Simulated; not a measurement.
**C3N: single-point calculation**

System: C3N, multiplicity 2.
Method: UKS PBE-D4/def2-TZVPP.

The geometry comes from this level: PBE0-D4/def2-TZVP.

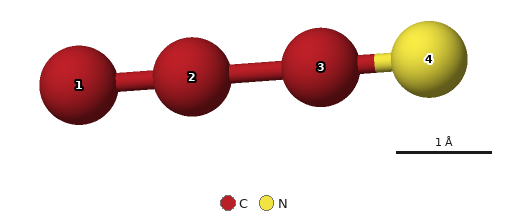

**Figure 1.** The structure as given in the input (ball-and-stick view, seen at a tilt; atoms are numbered from 1 in the order of the input). Bond lengths as drawn: C–C 1.20 to 1.37 Å and C–N 1.15 Å.

Input file:
```yaml
crystal:
  periodic: [false, false, false]
  atoms:
    - {symbol: C, position_ang: [0.891579, -0.781746, 1.454099]}
    - {symbol: C, position_ang: [0.319186, -0.279862, 0.520595]}
    - {symbol: C, position_ang: [-0.331144, 0.290352, -0.540068]}
    - {symbol: N, position_ang: [-0.879622, 0.771257, -1.434628]}
basis:
  gaussian: {orbitals: def2-TZVPP}
magnetization: {spin_polarized: true, initial_magnetization: 1}
hamiltonian: {xc: pbe, dispersion: d4}
```

Launch command:
```bash
dft run in.yaml --threads 2 --pin off --events-out ev --progress --plain --max-ram 4352MiB
```

The program's output:
```
Functional definition: PBE
  name "PBE"
  cite "Perdew, Burke & Ernzerhof, Phys. Rev. Lett. 77, 3865 (1996) doi:10.1103/PhysRevLett.77.3865"
  parent pbe
  parameter kappa = 0.804
  parameter beta = 0.06672455060314922
  exchange = pbe_x(kappa = kappa, mu = beta*pi^2/3)
  correlation = pbe_c(beta = beta)
695 factors; their error is unknown
mean field evaluation 1: about -4582.9095 eV, gradient 4.2e1 eV
mean field evaluation 2: about -4524.5836 eV, gradient 9.9e1 eV
mean field evaluation 4: about -4589.4930 eV, gradient 1.5e1 eV
mean field evaluation 8: about -4590.8051 eV, gradient 1.3e0 eV
mean field evaluation 16: about -4590.8065 eV, gradient 3.4e-3 eV
mean field evaluation 32: about -4590.8065 eV, gradient 4.4e-6 eV
mean field evaluation 64: about -4590.7864 eV, gradient 6.7e-1 eV
mean field -4590.80652708 eV, -168.7090281098 hartree, gradient 4.4e-6 eV, S^2 0.780993; 7 other end points of the search recorded, 0 dependent functions left out
reference -4590.80655568 eV, -168.7090291608 hartree; 13, 12 occupied and 111, 112 virtual orbitals, 695 factors
Total energy: -4590.87231844 eV, -168.7114458975 hartree
```

Key numbers:

```tsv
quantity	value
outcome	converged
total energy	−4590.8723 eV
mean-field energy	−4590.8066 eV
dispersion energy	−0.0658 eV
⟨S²⟩	0.781
SCF solution under orbital rotations	stable
hardware	2 threads of Arm Neoverse N1, 40 GiB of memory available, shared host
wall time	11 s (CPU time 21 s)
peak memory	0.21 GiB
```
